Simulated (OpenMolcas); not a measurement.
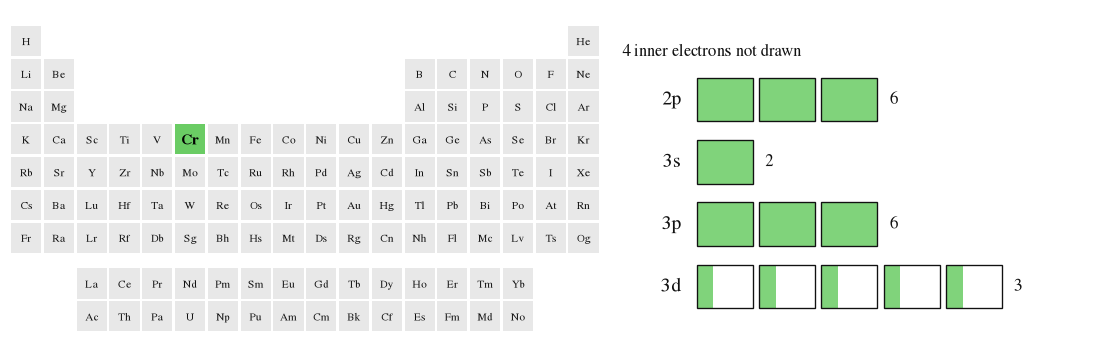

**Figure 1.** Left, the place of chromium in the periodic table; right, the outer shells of the leading configuration of the lowest level: a box for each of the 2l + 1 orbitals, shaded by the share of the shell that is filled, with the electron count at the right.

## Multiconfigurational calculation for Cr³⁺ (part 1 of 2)

Cr³⁺, among 4 point charges of −2 e at 1.93 Å, square (D4h), whose field is part of the energies. Computed at this level: state-averaged CASSCF, active space 3 electrons in the shell 3d, basis ANO-RCC-VDZP, DKH2 scalar Hamiltonian, spin-orbit coupling by RASSI with atomic mean-field integrals (OpenMolcas).

**Results in brief**

| quantity | value |
| --- | --- |
| outcome | converged |
| energy of the lowest spin-free term | −1054.37971 hartree |
| energy of the lowest spin-orbit level | −1054.38148 hartree |
| largest spread among components of a term | 0.0 cm⁻¹ |
| hardware | 1 CPU thread, shared host |
| wall time | 10 s |

**Notes**

Without dynamic correlation the splittings between terms come out too large, often by 20 to 50 %. To bear in mind: point charges lack covalency, field too small at true ligand charges.

**Input**
```
&GATEWAY
Coord
1

Cr 0.0 0.0 0.0
Basis=ANO-RCC-VDZP
Group=XYZ
NoMove
AngMom=0.0 0.0 0.0
AMFI
XField
2 Angstrom 0
1.930000 0.000000 0.000000 -2.000000
0.000000 1.930000 0.000000 -2.000000
&SEWARD
&RASSCF
FileOrb=start.orb
Symmetry=1
Spin=4
nActEl=3 0 0
Inactive=3 6
Ras2=5 0
CIRoot=10 10 1
SDav=10
CIMx=300
Iter=120 100
PrWF=0.3
OrbListing=Nothing
MaxOrb=0
>>> COPY $Project.JobIph JOB001
&RASSCF
FileOrb=start.orb
Symmetry=1
Spin=2
nActEl=3 0 0
Inactive=3 6
Ras2=5 0
CIRoot=40 40 1
SDav=40
CIMx=300
Iter=120 100
PrWF=0.3
OrbListing=Nothing
MaxOrb=0
>>> COPY $Project.JobIph JOB002
&RASSI
NrOfJobIphs=2 10 40
1 2 3 4 5 6 7 8 9 10
1 2 3 4 5 6 7 8 9 10 11 12 13 14 15 16 17 18 19 20 21 22 23 24 25 26 27
28 29 30 31 32 33 34 35 36 37 38 39 40
IphNames
JOB001
JOB002
EJob
SpinOrbit
DIPRint=1.0
SOCoupling=1000.0
Subsets=2
Property=9
'ANGMOM' 1 'ANGMOM' 2 'ANGMOM' 3 'MLTPL  1' 1 'MLTPL  1' 2 'MLTPL  1' 3
'AMFI' 1 'AMFI' 2 'AMFI' 3
SOProperty=3
'ANGMOM' 1 'ANGMOM' 2 'ANGMOM' 3
```

The file start.orb holds starting orbitals from an earlier step. A driver script formed the levels outside the program, from RASSI's spin-orbit matrix and the active-space energies, averaged over the components of each term or state.

Run as:
```bash
OMP_NUM_THREADS=1 MOLCAS_MEM=1689 MOLCAS_PROJECT=a pymolcas a.inp > a.log  # once for each step of the input, in one work folder
```

**Output (extracts)**
```
--- SEWARD ---
Basis set label: CR.ANO-RCC...5S4P2D1F.

      Electronic valence basis set:
      ------------------
      Associated Effective Charge  24.000000 au
      Associated Actual Charge     24.000000 au
      Nuclear Model: Point charge

      Shell  nPrim  nBasis  Cartesian Spherical Contaminant
         s      21       5        X
         p      15       4        X
         d      10       2                 X
         f       6       1                 X
                  Relativistic Douglas-Kroll-Hess integrals:
                    - DKH order of Hamiltonian: 2
                    - DKH order of Properties : 0
                  Atomic mean-field integrals
--- RASSCF ---
Wave function specifications:
      -----------------------------

      Number of closed shell electrons          18
      Number of electrons in active shells       3
      Max number of holes in RAS1 space          0
      Max nr of electrons in RAS3 space          0
      Number of inactive orbitals                9
      Number of active orbitals                  5
      Number of secondary orbitals              20
      Spin quantum number                      1.5
      State symmetry                             1
Orbital specifications:
      -----------------------

      Symmetry species                           1   2
                                                ag  au
      Frozen orbitals                            0   0
      Inactive orbitals                          3   6
      Active orbitals                            5   0
      RAS1 orbitals                              0   0
      RAS2 orbitals                              5   0
      RAS3 orbitals                              0   0
      Secondary orbitals                         7  13
      Deleted orbitals                           0   0
      Number of basis functions                 15  19
      Number of CSFs                            10
      Number of root(s) required                10
      Iter CI   SX   CI       RASSCF       Energy    max ROT     max BLB   max BLB  Level Ln srch  Step   QN
          iter iter root      energy       change     param      element    value   shift minimum  type update
 Nr of preliminary CI iterations:   1
      Total energies have been shifted. Add                -1000.00 au
        1   1    8    0   -54.07695684    0.00E+00   2.43E-01*   4  10 2 -4.02E-01*  0.12   0.00    SX    NO
        2   1    8    0   -54.31163578   -2.35E-01* -7.59E-02    6  12 2  2.11E-01*  0.38   0.00    SX    NO
        3   1    7    0   -54.33059440   -1.90E-02* -2.24E-02    4  10 2 -4.25E-02*  0.27   0.00    SX    NO
        4   1    7    0   -54.33240281   -1.81E-03* -1.09E-02    6  12 2  2.22E-02*  0.31   0.00    SX    NO
        5   1    6    0   -54.33266771   -2.65E-04*  2.19E-03    4  10 2 -7.33E-03*  0.29   0.73    QN   YES
        6   1    5    0   -54.33271094   -4.32E-05* -3.68E-04    6  10 1  2.35E-04*  0.29   1.02    QN   YES
        7   1    5    0   -54.33271119   -2.42E-07* -1.53E-04    6   9 2 -7.28E-05   0.29   1.33    QN   YES
        8   1    4    0   -54.33271121   -1.91E-08*  4.90E-06    4  10 2 -4.37E-06   0.29   1.01    QN   YES
        9   1    3    0   -54.33271121   -5.32E-11  -1.10E-06    6  12 2 -1.53E-06   0.29   1.34    QN   YES
      Convergence after  9 iterations
       10   1    3    0   -54.33271121   -4.32E-12  -1.10E-06    6   9 2  1.14E-07   0.29   1.34    QN   YES
      Natural orbitals and occupation numbers for root  1
      sym 1:   0.855553   0.144447   1.000000   0.855553   0.144447
      Natural orbitals and occupation numbers for root  2
      sym 1:   0.144447   0.855553   1.000000   0.855553   0.144447
      Natural orbitals and occupation numbers for root  3
      sym 1:   0.143233   0.856767   1.000000   0.856767   0.143233
::    RASSCF root number  1 Total energy:  -1054.37970836
::    RASSCF root number  2 Total energy:  -1054.37970836
::    RASSCF root number  3 Total energy:  -1054.37919622
::    RASSCF root number  4 Total energy:  -1054.36916995
::    RASSCF root number  5 Total energy:  -1054.35209258
::    RASSCF root number  6 Total energy:  -1054.35209258
::    RASSCF root number  7 Total energy:  -1054.34606078
::    RASSCF root number  8 Total energy:  -1054.28846269
::    RASSCF root number  9 Total energy:  -1054.24031027
::    RASSCF root number 10 Total energy:  -1054.24031027
--- RASSCF ---
Wave function specifications:
      -----------------------------

      Number of closed shell electrons          18
      Number of electrons in active shells       3
      Max number of holes in RAS1 space          0
      Max nr of electrons in RAS3 space          0
      Number of inactive orbitals                9
      Number of active orbitals                  5
      Number of secondary orbitals              20
      Spin quantum number                      0.5
      State symmetry                             1
Orbital specifications:
      -----------------------

      Symmetry species                           1   2
                                                ag  au
      Frozen orbitals                            0   0
      Inactive orbitals                          3   6
      Active orbitals                            5   0
      RAS1 orbitals                              0   0
      RAS2 orbitals                              5   0
      RAS3 orbitals                              0   0
      Secondary orbitals                         7  13
      Deleted orbitals                           0   0
      Number of basis functions                 15  19
      Number of CSFs                            40
      Number of root(s) required                40
      Iter CI   SX   CI       RASSCF       Energy    max ROT     max BLB   max BLB  Level Ln srch  Step   QN
          iter iter root      energy       change     param      element    value   shift minimum  type update
 Nr of preliminary CI iterations:   1
      Total energies have been shifted. Add                -1000.00 au
        1   1    7    0   -54.21860058    0.00E+00  -1.55E-02    5  12 1 -1.19E-02*  0.27   0.00    SX    NO
        2   1    7    0   -54.21965042   -1.05E-03* -3.69E-03    4  12 2 -1.56E-02*  0.24   0.00    SX    NO
        3   1    6    0   -54.21975382   -1.03E-04* -2.38E-03    4  12 2  3.39E-03*  0.25   0.00    SX    NO
        4   1    6    0   -54.21976912   -1.53E-05* -7.90E-04    4  12 2 -2.20E-03*  0.25   0.00    SX    NO
        5   1    6    0   -54.21977174   -2.62E-06* -2.85E-04    4  12 2  7.91E-04*  0.25   0.70    QN   YES
        6   1    4    0   -54.21977234   -5.91E-07* -1.48E-05    3  10 1 -2.43E-05   0.25   1.01    QN   YES
        7   1    4    0   -54.21977234   -1.19E-09  -4.20E-06    3  10 1 -6.77E-06   0.25   1.28    QN   YES
      Convergence after  7 iterations
        8   1    4    0   -54.21977234   -6.62E-11  -4.20E-06    4  12 2  1.09E-07   0.25   1.28    QN   YES
      Natural orbitals and occupation numbers for root  1
      sym 1:   0.261703   1.542556   0.074539   0.379760   0.741442
      Natural orbitals and occupation numbers for root  2
      sym 1:   1.542556   0.074539   0.379760   0.741442   0.261703
      Natural orbitals and occupation numbers for root  3
      sym 1:   0.961351   0.961351   0.050992   0.082562   0.943744
::    RASSCF root number  1 Total energy:  -1054.30965623
::    RASSCF root number  2 Total energy:  -1054.30965623
::    RASSCF root number  3 Total energy:  -1054.30868327
::    RASSCF root number  4 Total energy:  -1054.30687585
::    RASSCF root number  5 Total energy:  -1054.30114915
::    RASSCF root number  6 Total energy:  -1054.29871684
::    RASSCF root number  7 Total energy:  -1054.29871684
::    RASSCF root number  8 Total energy:  -1054.29650628
::    RASSCF root number  9 Total energy:  -1054.29642206
::    RASSCF root number 10 Total energy:  -1054.28877662
::    RASSCF root number 11 Total energy:  -1054.28877662
::    RASSCF root number 12 Total energy:  -1054.28754646
::    RASSCF root number 13 Total energy:  -1054.28139832
::    RASSCF root number 14 Total energy:  -1054.28139832
::    RASSCF root number 15 Total energy:  -1054.27520212
::    RASSCF root number 16 Total energy:  -1054.27385188
::    RASSCF root number 17 Total energy:  -1054.26628643
::    RASSCF root number 18 Total energy:  -1054.25143212
::    RASSCF root number 19 Total energy:  -1054.25143212
::    RASSCF root number 20 Total energy:  -1054.24884252
::    RASSCF root number 21 Total energy:  -1054.23993124
::    RASSCF root number 22 Total energy:  -1054.23374407
::    RASSCF root number 23 Total energy:  -1054.23374407
::    RASSCF root number 24 Total energy:  -1054.23310289
::    RASSCF root number 25 Total energy:  -1054.21708760
::    RASSCF root number 26 Total energy:  -1054.20497422
::    RASSCF root number 27 Total energy:  -1054.19510805
::    RASSCF root number 28 Total energy:  -1054.19510805
::    RASSCF root number 29 Total energy:  -1054.17993883
::    RASSCF root number 30 Total energy:  -1054.16739895
```

(Continued in part 2.)
